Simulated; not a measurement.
# HfNiS4: one candidate of a structure search, part 2 of 3

Aim: relax a trial structure of HfNiS4 and see where it ends.

DFT PBE, scalar-relativistic, plane waves, PAW. The steps go on from the part before.

## 3. Rough relaxation on the coarse mesh

Contents of input.yaml:

```yaml
crystal:
  lattice:
    - [0.0, 3.88474007, 3.88474007]
    - [3.88474007, 0.0, 3.88474007]
    - [3.88474007, 3.88474007, 0.0]
  atoms:
    - { symbol: Hf, position: [0.25, 0.25, 0.25] }
    - { symbol: Ni, position: [0.0, 0.0, 0.0], spin: 2.0 }
    - { symbol: S, position: [0.12400705, 0.62533098, 0.62533098] }
    - { symbol: S, position: [0.62533098, 0.12400705, 0.62533098] }
    - { symbol: S, position: [0.62533098, 0.62533098, 0.12400705] }
    - { symbol: S, position: [0.62533098, 0.62533098, 0.62533098] }
basis:
  ecutwfc: 420
kpoints:
  mp_grid: { grid: [4, 4, 4] }
hamiltonian:
  xc: pbe
scf:
  occupations: { method: gaussian, width: 0.1 }
  lower_state_search: "off"
output:
  forces: true
  stress: true
  eigenvalues: true
  populations: true
magnetization:
  spin_polarized: true
relax:
  adjacent_minimum: "off"
  f_tol: 0.04
  max_steps: 70
  cell: { stress_tol: 0.4 }
```

The run is started by

```bash
> dft run input.yaml --threads 1 --pin off --max-ram 2560MiB --backend cpu --events-out ev --progress --plain --runs-dir out
```

The program printed:

```text
Warning: RAYON_NUM_THREADS=1 ignored (pool sized by the plan → 1); use --threads N
Engine: dft, aarch64-unknown-linux-gnu
Pseudopotentials: kind: paw
Pseudopotential: Hf, paw, valence charge 26, recommended cutoff 420 eV (normal), Hf.paw
Pseudopotential: Ni, paw, valence charge 18, recommended cutoff 420 eV (normal), Ni.paw
Pseudopotential: S, paw, valence charge 6, recommended cutoff 420 eV (normal), S.paw
Functional definition: PBE
  parameter kappa = 0.804
  parameter beta = 0.06672455060314922
  exchange = pbe_x(kappa = kappa, mu = beta*pi^2/3)
  correlation = pbe_c(beta = beta)
Crystal: 6 atoms, lattice volume = 117.251 Å³
Basis set: ecut = 420 eV, 2277 PW (Γ), exchange–correlation on 80×80×80 points (8 copies of the dense FFT grid, shifted against one another)
Bands: 42, of which v1, the nominal top of the filled ones, is band 34 counted from 1 (33 counted from 0)
Symmetry: 24 space group operations
Space group: F-43m (ITA 216), of the structure as read, at distance tolerance 4.9e-5 Å
Magnetic group: BNS 216.74 (UNI 1576), of the structure as read, at distance tolerance 4.9e-5 Å
k-points: 8 of 64 (time reversal used)
Non-local potential: Hf, projectors of the file, l = 0: 3, l = 1: 2, l = 2: 2, l = 3: 3
Non-local potential: Ni, projectors of the file, l = 0: 3, l = 1: 2, l = 2: 3, l = 3: 1
Non-local potential: S, projectors of the file, l = 0: 2, l = 1: 2, l = 2: 2
PAW form: soft (Blöchl's): semilocal exchange-correlation on the pseudo side does not see the compensation charge
PAW one-centre angular grid: Hf, 590 points (default); XC on 64 Gauss nodes
PAW one-centre angular grid: Ni, 590 points (default); XC on 64 Gauss nodes
PAW one-centre angular grid: S, 110 points (default); XC on 64 Gauss nodes
Initial density: superposition of atomic densities (chi_scale 0.1, normalization cell, long waves kept (reshape's long-wave potential 0.00 eV rms))
Starting moments: Σ|m| = 2 μB on 1 of 6 sites
Initial wavefunctions: pseudopotential atomic-orbital guess
Functional: x = pbe(κ = 0.804, μ = 0.2195149727645171), c = pbe(β = 0.06672455060314922)
SCF iter   1: F=—  HF=-25168.958931 eV  |F-HF|=—  |Δ(HF+E_count)|=         —  Δρ=2.55e-1 (↑9.02e-2 ↓2.55e-1)  dr2=1.69e2  dr2_m=7.90e0  M=3.726 μB ∫|m|=4.491 μB  β_m=0.30  ethr=3.10e-3  ⟨swp⟩=4.9  Hψ=2170  notcnv=0
preconditioner: auto → Kerker (q_TF=auto, 2.491 Å⁻¹)  [metal: Δε(μ)=0.079 eV  Ē_g=9.163 eV  σ=0.100 eV  W_gap=0.40  n_scr=26 (ndim 8)  ℏωp=24.7 eV  f_vac=0.000  D(μ)=7.29/eV (n_scr^D=64)]
spin=Collinear: Kerker preconditioning applied to the charge; magnetization (m = ρ↑ − ρ↓) channel mixes plain (no charge-response kernel on spin).
SCF iter   2: F=—  HF=-25178.617868 eV  |F-HF|=—  |Δ(HF+E_count)|=    9.66e0  Δρ=2.59e-1 (↑5.13e-2 ↓2.59e-1)  dr2=7.60e1  dr2_m=1.26e1  M=0.127 μB ∫|m|=0.187 μB  β_m=0.30  ethr=3.10e-3  ⟨swp⟩=4.1  Hψ=2223  notcnv=0  defer=25
SCF iter   3: F=—  HF=-25165.868524 eV  |F-HF|=—  |Δ(HF+E_count)|=    1.27e1  Δρ=1.83e-1 (↑2.12e-2 ↓1.83e-1)  dr2=2.91e1  dr2_m=1.05e1  M=0.381 μB ∫|m|=0.392 μB  β_m=0.30  ethr=3.10e-3  ⟨swp⟩=3.1  Hψ=1689  notcnv=0  defer=43
SCF iter   4: F=—  HF=-25165.439818 eV  |F-HF|=—  |Δ(HF+E_count)|=   4.29e-1  Δρ=1.76e-1 (↑7.94e-2 ↓1.76e-1)  dr2=7.51e1  dr2_m=2.59e0  M=3.131 μB ∫|m|=4.236 μB  β_m=0.30  ethr=3.10e-3  ⟨swp⟩=3.4  Hψ=1588  notcnv=0  defer=44
SCF iter   5: F=—  HF=-25163.256864 eV  |F-HF|=—  |Δ(HF+E_count)|=    2.18e0  Δρ=1.15e-1 (↑5.69e-2 ↓1.15e-1)  dr2=4.59e0  dr2_m=7.84e0  M=0.931 μB ∫|m|=1.211 μB  β_m=0.30  ethr=3.10e-3  ⟨swp⟩=2.4  Hψ=1431  notcnv=0  defer=27
SCF iter   6: F=—  HF=-25164.019524 eV  |F-HF|=—  |Δ(HF+E_count)|=   7.63e-1  Δρ=1.62e-1 (↑4.59e-2 ↓1.62e-1)  dr2=1.47e1  dr2_m=1.15e1  M=0.593 μB ∫|m|=0.703 μB  β_m=0.30  ethr=3.10e-3  ⟨swp⟩=2.0  Hψ=983  notcnv=0  defer=40
SCF iter   7: F=—  HF=-25163.158910 eV  |F-HF|=—  |Δ(HF+E_count)|=   8.61e-1  Δρ=6.23e-2 (↑6.23e-2 ↓4.04e-2)  dr2=5.25e-1  dr2_m=2.82e0  M=1.399 μB ∫|m|=2.031 μB  β_m=0.30  ethr=3.10e-3  ⟨swp⟩=2.4  Hψ=873  notcnv=0  defer=40
SCF iter   8: F=—  HF=-25163.434476 eV  |F-HF|=—  |Δ(HF+E_count)|=   2.76e-1  Δρ=7.54e-2 (↑4.66e-2 ↓7.54e-2)  dr2=1.08e0  dr2_m=3.99e0  M=1.128 μB ∫|m|=1.494 μB  β_m=0.30  ethr=7.72e-4  ⟨swp⟩=1.4  Hψ=824  notcnv=0  defer=44
SCF iter   9: F=—  HF=-25163.413273 eV  |F-HF|=—  |Δ(HF+E_count)|=   2.12e-2  Δρ=5.13e-2 (↑4.81e-2 ↓5.13e-2)  dr2=2.94e-2  dr2_m=2.66e0  M=1.269 μB ∫|m|=1.783 μB  β_m=0.30  ethr=7.72e-4  ⟨swp⟩=1.1  Hψ=630  notcnv=0  defer=44
SCF iter  10: F=—  HF=-25163.597449 eV  |F-HF|=—  |Δ(HF+E_count)|=   1.84e-1  Δρ=4.60e-2 (↑3.62e-2 ↓4.60e-2)  dr2=1.33e-1  dr2_m=1.81e0  M=1.218 μB ∫|m|=1.660 μB  β_m=0.30  ethr=4.33e-5  ⟨swp⟩=2.0  Hψ=808  notcnv=0  defer=44
SCF iter  11: F=—  HF=-25163.742189 eV  |F-HF|=—  |Δ(HF+E_count)|=   1.45e-1  Δρ=5.69e-2 (↑2.56e-2 ↓5.69e-2)  dr2=1.25e0  dr2_m=1.83e0  M=1.058 μB ∫|m|=1.389 μB  β_m=0.30  ethr=4.33e-5  ⟨swp⟩=2.0  Hψ=809  notcnv=0  defer=44
SCF iter  12: F=—  HF=-25163.720971 eV  |F-HF|=—  |Δ(HF+E_count)|=   2.12e-2  Δρ=4.58e-2 (↑2.65e-2 ↓4.58e-2)  dr2=4.97e-1  dr2_m=1.41e0  M=1.156 μB ∫|m|=1.543 μB  β_m=0.30  ethr=4.33e-5  ⟨swp⟩=1.3  Hψ=725  notcnv=0  defer=44
SCF iter  13: F=—  HF=-25163.847704 eV  |F-HF|=—  |Δ(HF+E_count)|=   1.27e-1  Δρ=5.82e-2 (↑1.65e-2 ↓5.82e-2)  dr2=2.15e0  dr2_m=1.49e0  M=0.961 μB ∫|m|=1.256 μB  β_m=0.30  ethr=4.33e-5  ⟨swp⟩=1.8  Hψ=719  notcnv=0  defer=44
SCF iter  14: F=—  HF=-25163.822692 eV  |F-HF|=—  |Δ(HF+E_count)|=   2.50e-2  Δρ=5.04e-2 (↑1.72e-2 ↓5.04e-2)  dr2=1.41e0  dr2_m=1.22e0  M=1.052 μB ∫|m|=1.383 μB  β_m=0.30  ethr=4.33e-5  ⟨swp⟩=1.4  Hψ=656  notcnv=0  defer=44
SCF iter  15: F=—  HF=-25163.804556 eV  |F-HF|=—  |Δ(HF+E_count)|=   1.81e-2  Δρ=4.30e-2 (↑1.78e-2 ↓4.30e-2)  dr2=8.30e-1  dr2_m=9.90e-1  M=1.127 μB ∫|m|=1.495 μB  β_m=0.30  ethr=4.33e-5  ⟨swp⟩=1.3  Hψ=702  notcnv=0  defer=44
SCF iter  16: F=—  HF=-25163.969731 eV  |F-HF|=—  |Δ(HF+E_count)|=   1.65e-1  Δρ=6.32e-2 (↑8.09e-3 ↓6.32e-2)  dr2=3.81e0  dr2_m=1.33e0  M=0.838 μB ∫|m|=1.110 μB  β_m=0.30  ethr=4.33e-5  ⟨swp⟩=1.7  Hψ=813  notcnv=0  defer=44
SCF iter  17: F=—  HF=-25163.908147 eV  |F-HF|=—  |Δ(HF+E_count)|=   6.16e-2  Δρ=5.34e-2 (↑9.14e-3 ↓5.34e-2)  dr2=2.47e0  dr2_m=1.03e0  M=0.958 μB ∫|m|=1.266 μB  β_m=0.30  ethr=4.33e-5  ⟨swp⟩=2.0  Hψ=742  notcnv=0  defer=44
SCF iter  18: F=—  HF=-25163.853992 eV  |F-HF|=—  |Δ(HF+E_count)|=   5.42e-2  Δρ=3.94e-2 (↑1.07e-2 ↓3.94e-2)  dr2=1.07e0  dr2_m=6.65e-1  M=1.092 μB ∫|m|=1.446 μB  β_m=0.30  ethr=4.33e-5  ⟨swp⟩=2.0  Hψ=745  notcnv=0  defer=44
SCF iter  19: F=—  HF=-25163.970534 eV  |F-HF|=—  |Δ(HF+E_count)|=   1.17e-1  Δρ=5.70e-2 (↑2.11e-2 ↓5.70e-2)  dr2=7.32e0  dr2_m=3.57e-1  M=1.652 μB ∫|m|=2.340 μB  β_m=0.30  ethr=4.33e-5  ⟨swp⟩=2.3  Hψ=1339  notcnv=0  defer=43
SCF iter  20: F=—  HF=-25163.809218 eV  |F-HF|=—  |Δ(HF+E_count)|=   1.61e-1  Δρ=2.34e-2 (↑1.62e-2 ↓2.34e-2)  dr2=7.83e-2  dr2_m=4.22e-1  M=1.221 μB ∫|m|=1.646 μB  β_m=0.30  ethr=4.33e-5  ⟨swp⟩=2.1  Hψ=1113  notcnv=0  defer=43
SCF iter  21: F=—  HF=-25163.842214 eV  |F-HF|=—  |Δ(HF+E_count)|=   3.30e-2  Δρ=2.76e-2 (↑1.16e-2 ↓2.76e-2)  dr2=3.33e-1  dr2_m=4.09e-1  M=1.134 μB ∫|m|=1.498 μB  β_m=0.30  ethr=4.33e-5  ⟨swp⟩=1.4  Hψ=740  notcnv=0  defer=43
SCF iter  22: F=—  HF=-25163.852887 eV  |F-HF|=—  |Δ(HF+E_count)|=   1.07e-2  Δρ=1.02e-2 (↑1.02e-2 ↓4.20e-3)  dr2=4.83e-2  dr2_m=5.51e-2  M=1.230 μB ∫|m|=1.597 μB  β_m=0.30  ethr=4.33e-5  ⟨swp⟩=2.0  Hψ=778  notcnv=0  defer=43
Mixer restart at iter 22: flushing history
spin-set hold released at iteration 22 (the charge has settled, or the pull on large starting moments outlasts its swing): the magnetisation degrees of freedom join the quasi-Newton model from the next iteration; the mixer history was flushed
SCF iter  23: F=—  HF=-25163.881382 eV  |F-HF|=—  |Δ(HF+E_count)|=   2.85e-2  Δρ=3.13e-2 (↑4.96e-3 ↓3.13e-2)  dr2=7.69e-1  dr2_m=3.47e-1  M=1.005 μB ∫|m|=1.290 μB  β_m=0.65  ethr=4.33e-5  ⟨swp⟩=2.0  Hψ=1087  notcnv=0  defer=43  recentre
SCF iter  24: F=—  HF=-25163.890582 eV  |F-HF|=—  |Δ(HF+E_count)|=   9.20e-3  Δρ=2.95e-2 (↑3.26e-3 ↓2.95e-2)  dr2=7.88e-1  dr2_m=2.81e-1  M=0.967 μB ∫|m|=1.215 μB  β_m=0.41  ethr=4.33e-5  ⟨swp⟩=1.5  Hψ=741  notcnv=0  defer=43
SCF iter  25: F=—  HF=-25163.878457 eV  |F-HF|=—  |Δ(HF+E_count)|=   1.21e-2  Δρ=9.90e-3 (↑2.98e-3 ↓9.90e-3)  dr2=5.72e-2  dr2_m=4.42e-2  M=1.044 μB ∫|m|=1.245 μB  β_m=0.57  ethr=4.33e-5  ⟨swp⟩=2.0  Hψ=982  notcnv=0  defer=43
SCF iter  26: F=—  HF=-25163.882623 eV  |F-HF|=—  |Δ(HF+E_count)|=   4.17e-3  Δρ=1.11e-3 (↑1.11e-3 ↓1.07e-3)  dr2=4.53e-3  dr2_m=7.87e-5  M=1.031 μB ∫|m|=1.132 μB  β_m=0.78  ethr=4.33e-5  ⟨swp⟩=1.5  Hψ=786  notcnv=0  defer=43
SCF iter  27: F=—  HF=-25163.883232 eV  |F-HF|=—  |Δ(HF+E_count)|=   6.09e-4  Δρ=2.54e-3 (↑6.89e-4 ↓2.54e-3)  dr2=1.06e-2  dr2_m=1.05e-3  M=1.043 μB ∫|m|=1.110 μB  β_m=0.89  ethr=6.66e-6  ⟨swp⟩=1.5  Hψ=685  notcnv=0  defer=43  recentre
SCF iter  28: F=—  HF=-25163.883106 eV  |F-HF|=—  |Δ(HF+E_count)|=   1.26e-4  Δρ=2.33e-4 (↑1.08e-4 ↓2.33e-4)  dr2=9.78e-5  dr2_m=2.31e-5  M=1.038 μB ∫|m|=1.082 μB  β_m=0.79  ethr=6.66e-6  ⟨swp⟩=1.4  Hψ=651  notcnv=0  defer=43
SCF iter  29: F=—  HF=-25163.883131 eV  |F-HF|=—  |Δ(HF+E_count)|=   2.50e-5  Δρ=6.44e-4 (↑1.85e-4 ↓6.44e-4)  dr2=7.60e-4  dr2_m=6.23e-5  M=1.043 μB ∫|m|=1.079 μB  β_m=0.79  ethr=1.44e-7  ⟨swp⟩=2.0  Hψ=1073  notcnv=0  defer=43
SCF iter  30: F=—  HF=-25163.883138 eV  |F-HF|=—  |Δ(HF+E_count)|=   6.43e-6  Δρ=8.72e-5 (↑6.59e-5 ↓8.72e-5)  dr2=1.19e-5  dr2_m=2.83e-6  M=1.059 μB ∫|m|=1.088 μB  β_m=0.80  ethr=1.44e-7  ⟨swp⟩=2.4  Hψ=1012  notcnv=0  defer=43
SCF iter  31: F=—  HF=-25163.883155 eV  |F-HF|=—  |Δ(HF+E_count)|=   1.71e-5  Δρ=2.44e-4 (↑7.07e-5 ↓2.44e-4)  dr2=1.11e-4  dr2_m=8.68e-6  M=1.070 μB ∫|m|=1.090 μB  β_m=0.65  ethr=1.75e-8  ⟨swp⟩=2.1  Hψ=1127  notcnv=0  defer=43  recentre
SCF iter  32: F=—  HF=-25163.883153 eV  |F-HF|=—  |Δ(HF+E_count)|=   1.85e-6  Δρ=8.25e-5 (↑2.54e-5 ↓8.25e-5)  dr2=1.36e-5  dr2_m=9.22e-7  M=1.071 μB ∫|m|=1.089 μB  β_m=0.56  ethr=1.75e-8  ⟨swp⟩=2.1  Hψ=865  notcnv=0  defer=43
SCF iter  33: F=—  HF=-25163.883153 eV  |F-HF|=—  |Δ(HF+E_count)|=   2.90e-7  Δρ=7.80e-6 (↑1.96e-6 ↓7.80e-6)  dr2=5.58e-8  dr2_m=2.18e-8  M=1.070 μB ∫|m|=1.088 μB  β_m=0.75  ethr=1.75e-8  ⟨swp⟩=1.0  Hψ=629  notcnv=0  defer=43
SCF iter  34: F=-25163.883153 eV  HF=-25163.883153 eV  |F-HF|=1.73e-8  |Δ(HF+E_count)|=   9.17e-9  Δρ=2.84e-6 (↑1.21e-6 ↓2.84e-6)  dr2=1.89e-8  dr2_m=8.81e-10  M=1.070 μB ∫|m|=1.088 μB  ethr=8.21e-11  ⟨swp⟩=7.4  Hψ=2658  notcnv=0
SCF 1 converged in 34 iterations: F = -25163.883153 eV  dr2 = 1.89e-8
relax step   1: F+E_penalty+E_count = -25163.88315278 eV  Δ(F+E_penalty+E_count) = +0.000e0 eV  max|allowed force component| = 1.471e-2 eV/Å  Δτ_max = 0.0000 Å  P = -10.808 GPa  Ω = 117.251 Å³  (34 SCF iters, dr2 threshold 1.00e-7 eV, accepted)
[... 27 lines left out ...]
relax step   2: F+E_penalty+E_count = -25164.66349700 eV  Δ(F+E_penalty+E_count) = -7.803e-1 eV  max|allowed force component| = 1.597e-2 eV/Å  Δτ_max = 0.0010 Å  P = -3.569 GPa  Ω = 100.925 Å³  energy of the carried Pulay correction = +1.597e-3 eV  (15 SCF iters, dr2 threshold 6.00e-7 eV, accepted)
[... 29 lines left out ...]
relax step   3: F+E_penalty+E_count = -25164.71425364 eV  Δ(F+E_penalty+E_count) = -5.076e-2 eV  max|allowed force component| = 1.836e-2 eV/Å  Δτ_max = 0.0017 Å  P = +1.387 GPa  Ω = 94.457 Å³  energy of the carried Pulay correction = +2.298e-3 eV  (19 SCF iters, dr2 threshold 6.00e-7 eV, accepted)
[... 24 lines left out ...]
relax step   4: F+E_penalty+E_count = -25164.72084526 eV  Δ(F+E_penalty+E_count) = -6.592e-3 eV  max|allowed force component| = 1.093e-3 eV/Å  Δτ_max = 0.0014 Å  P = -0.114 GPa  Ω = 96.179 Å³  energy of the carried Pulay correction = +2.107e-3 eV  (17 SCF iters, dr2 threshold 6.00e-7 eV, accepted)
[... 21 lines left out ...]
relax step   5: F+E_penalty+E_count = -25164.71824569 eV  Δ(F+E_penalty+E_count) = +2.600e-3 eV  max|allowed force component| = 1.123e-3 eV/Å  Δτ_max = 0.0000 Å  P = -0.112 GPa  Ω = 96.179 Å³  stress off target by 1.12e-1 GPa  SCF on the basis re-selected at this cell (its energy is not comparable with the rows above)  (12 SCF iters)
basis re-selected at this cell: Δ(F+E_penalty+E_count) = +2.600e-3 eV, ΔP = +0.002 GPa vs the last step (what re-selecting the basis moved, of the pressure what is left beyond the Pulay correction that the steps carried, after the strain that the cell walked since its last selection, with what the two solves' SCF thresholds leave and, on support functions, any second-order correction that the steps lacked; it is no measure of the basis error at this ecutwfc). The dense FFT grid was sized anew with the basis: this SCF ran on 36×36×36 points, the steps before it on 40×40×40, so part of this shift can come from that change (see relax.cell in the input reference). This SCF's stress stands 1.12e-1 GPa from its target on what of the cell is left free (relax.cell.stress_tol is 4.00e-1 GPa) and its largest allowed force component is 1.12e-3 eV/Å (relax.f_tol is 4.00e-2 eV/Å): within both
SCF converged after 12 iterations
Magnetization: 0.2676 μB (34.1338 up, 33.8662 down)
Absolute magnetization: 0.3193 μB (∫|ρ↑−ρ↓|, with the PAW one-centre terms)
Spin contamination: 0.0033 ħ² per cell (⟨S²⟩ above its minimum at these occupations)
Per-site moments (μB) at R_I (Å): [(-0.015039709410412818, 1.2440372103196518), (0.15479400386255077, 1.2435219063453018), (0.02901456262767708, 1.058281051486981), (0.029014562627677466, 1.058281051486981), (0.029014562627677105, 1.058281051486981), (0.02901456262767708, 1.058281051486981)]
Free energy (F): -25164.718246 eV
Harris-Foulkes:  -25164.718246 eV  (|F-HF|=1.54e-9)
Internal energy: -25164.676515 eV  (E = F + TS)
E sigma→0 (E₀):  -25164.697380 eV
Entropy (-TS):   -0.041730 eV (-6.955 meV/atom)
Fermi energy:    13.498054 eV
--- Per-component energies (eV) ---
  E_band       = -374.884968
  E_kinetic    = 1127.731674
  E_local      = -11132.700222  (includes V_loc(G=0)·N_el)
  E_nonlocal   = -479.163334
  E_hartree    = 4981.763740
  E_xc         = -768.248070
  E_vxc        = -719.123990  (∫ρ·V_xc dr)
  E_paw        = -10965.907767  (= ΣΔE_a)
  E_vpaw       = 864.839967  (= ΣTr[D̂ρ^β])
  E_aug_tail   = 0.000512  (compensation charges beyond the density's cutoff)
  E_ewald      = -7928.153049
  E_smearing   = -0.041730  (= −TS)
  E_closure    = -0.000000  (closes the sum)
  Σ components = -25164.718246   (vs F -25164.718246, Δ=0.00e0)
--- Forces (eV/Å), atoms counted from 1 ---
  atom   1  Hf    -0.00000000     0.00000000     0.00000000
  atom   2  Ni     0.00000000    -0.00000000     0.00000000
  atom   3  S      0.00112265    -0.00112265    -0.00112265
  atom   4  S     -0.00112265     0.00112265    -0.00112265
  atom   5  S     -0.00112265    -0.00112265     0.00112265
  atom   6  S      0.00112265     0.00112265     0.00112265
  max |Σ_I F_I| component: 2.23e-16 eV/Å
--- Stress (GPa, compression-positive) ---
       -0.111681       0.000000       0.000000
        0.000000      -0.111681      -0.000000
        0.000000      -0.000000      -0.111681
  P = ⅓ Tr σ = -0.1117 GPa (-1.117 kbar)
--- Band table (eV; the first three rows and the last of 16) ---
  k-point 0 ↑: bands = ["-88.8540", "-49.9884", "-49.2882", "-49.2882", "-49.2882", "-18.5508", "-18.5508", "-18.5508", "-3.9474", "0.0018", "0.0018", "0.0018", "0.0237", "0.0237", "0.0237", "0.0314", "1.2830", "1.2830", "1.2830", "3.9017", "6.5050", "6.5050", "6.5050", "7.7766", "7.7766", "10.9975", "12.4257", "12.4257", "12.4257", "12.8946", "12.8946", "14.6697", "14.6697", "14.6697", "14.7040", "14.7040", "14.7040", "16.1048", "16.1048", "16.1048", "16.5780", "16.5780"]
[... 3 lines left out ...]
--- Relaxed structure (4 steps of the walk, 4 accepted, 1 SCFs on fresh bases) ---
  F+E_penalty+E_count = -25164.71824569 eV   max|allowed force component| = 1.123e-3 eV/Å   (the final SCF, on the basis selected at the relaxed cell)
  cell:  # Å, volume = 96.1786 Å³
    - [-8.254502693290856e-33, 3.636493474021869, 3.636493474021869]
    - [3.636493474021869, -2.1400562538161486e-33, 3.636493474021869]
    - [3.636493474021869, 3.636493474021869, -5.910631558158885e-33]
  atoms:
    - { symbol: Hf, position: [0.25, 0.25, 0.25] }
    - { symbol: Ni, position: [4.059317037513195e-18, 4.008150062449919e-18, 4.050013951138054e-18] }
    - { symbol: S, position: [0.12414549495573868, 0.625284835014754, 0.625284835014754] }
    - { symbol: S, position: [0.625284835014754, 0.12414549495573868, 0.625284835014754] }
    - { symbol: S, position: [0.625284835014754, 0.625284835014754, 0.12414549495573868] }
    - { symbol: S, position: [0.625284835014754, 0.625284835014754, 0.625284835014754] }
--- Löwdin populations: 6 sites ---
  site symbol       q [e]    m [muB]
     0     Hf     25.5300    -0.0269
     1     Ni     17.6889     0.1546
     2      S      6.0236     0.0359
     3      S      6.0236     0.0359
     4      S      6.0236     0.0359
     5      S      6.0236     0.0359
  spilling = 0.010101 (of n_electrons = 68.000000)
```

It took 77 s on 1 thread of Arm Neoverse V1, shared host; peak memory 0.44 GiB.

Relaxation path:

```
step  E - E(step 1) (eV/cell)  largest force component (eV/Å)  pressure (GPa)  volume (Å³)
   1                   0.0000                          0.0147          -10.81       117.25
   2                  -0.7803                          0.0160           -3.57       100.93
   3                  -0.8311                          0.0184            1.39        94.46
   4                  -0.8377                          0.0011           -0.11        96.18
   5                  -0.8351                          0.0011           -0.11        96.18
```

Step 1 is the start. Step 5 repeats the geometry before it on a plane-wave basis chosen anew for that cell, so its energy need not be comparable with the rows above.

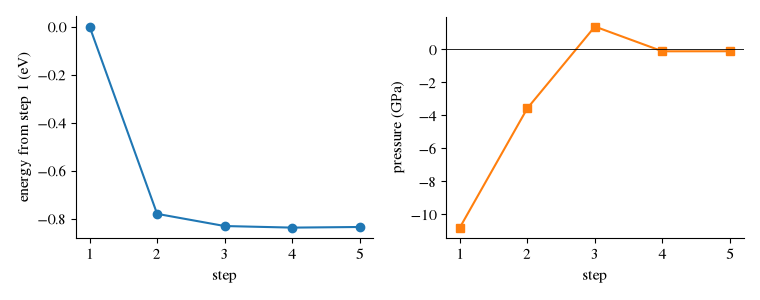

Energy and pressure along the relaxation.

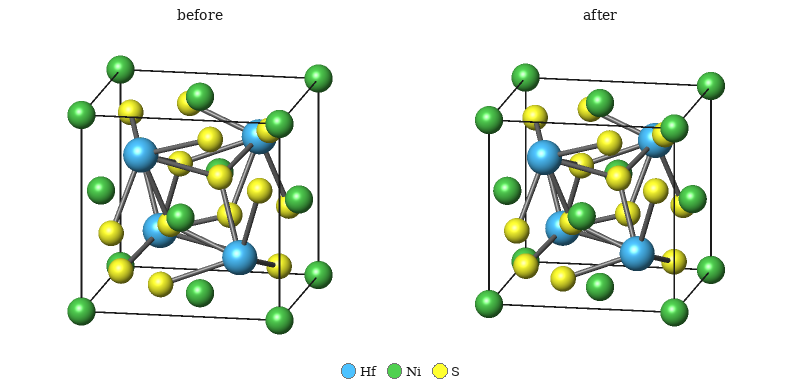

Before and after, at one scale.

Lengths and angles in the start's conventional setting:

|  | before | after | change |
| --- | --- | --- | --- |
| a (Å) | 7.769 | 7.273 | -6.4 % |
| b (Å) | 7.769 | 7.273 | -6.4 % |
| c (Å) | 7.769 | 7.273 | -6.4 % |
| volume (Å³/atom) | 19.54 | 16.03 | -18.0 % |
| shortest distance (Å) | 2.740 | 2.566 | -6.4 % |
| space group (0.01 Å) | F-43m | F-43m | same |

Forces and stress were held to the start's 24 operations: a distortion of lower symmetry was not tested.

Per atom:

```tsv
atom	moment in the atom's sphere (μB)	Löwdin electrons
Hf1	-0.02	25.53
Ni2	0.15	17.69
S3	0.03	6.02
S4	0.03	6.02
S5	0.03	6.02
S6	0.03	6.02
```

The Löwdin counts miss 0.69 of the 68 electrons, which the atomic orbitals do not span, so they are no charges.

(Part 2 of 3 ends here.)
